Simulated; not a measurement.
# Light absorbed by a sheet of GeS

A sheet of GeS, with a period of 4.519 Å along x and 3.641 Å along y. Its cell was built from a single layer of GeSe, with all Se replaced by S. The response was computed with LDA, for independent particles, on a mesh of 10 × 14 × 1 k-points, with Gaussian lines of 0.17 eV full width. The curve is for a free sheet in a vacuum, with light falling on it at a right angle.

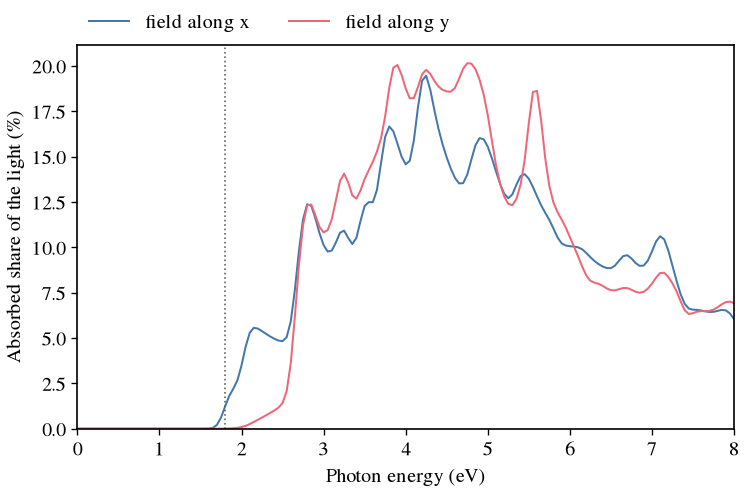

The dotted line marks the smallest vertical gap on the mesh, 1.80 eV. In the range drawn, with the field along x, absorption is strongest at 4.2 eV, where the sheet takes up 19.5 % of the light. With the field along y, absorption is strongest at 4.8 eV, where the sheet takes up 20.1 % of the light.

The attraction between electron and hole, which binds excitons especially strongly in sheets, is left out. Local fields are left out too. LDA as a rule gives too small a gap, which the missing attraction, strong in sheets, offsets in part. Whether the sheet is stable in this form isn't tested.

Cost of the run (SCF and optical response, LDA, GeS, 4 atoms, k-mesh 6×7×1, cutoff 420 eV, dense mesh 10×14×1): 50 s of wall time on 4 threads of Arm Neoverse V2, shared host.
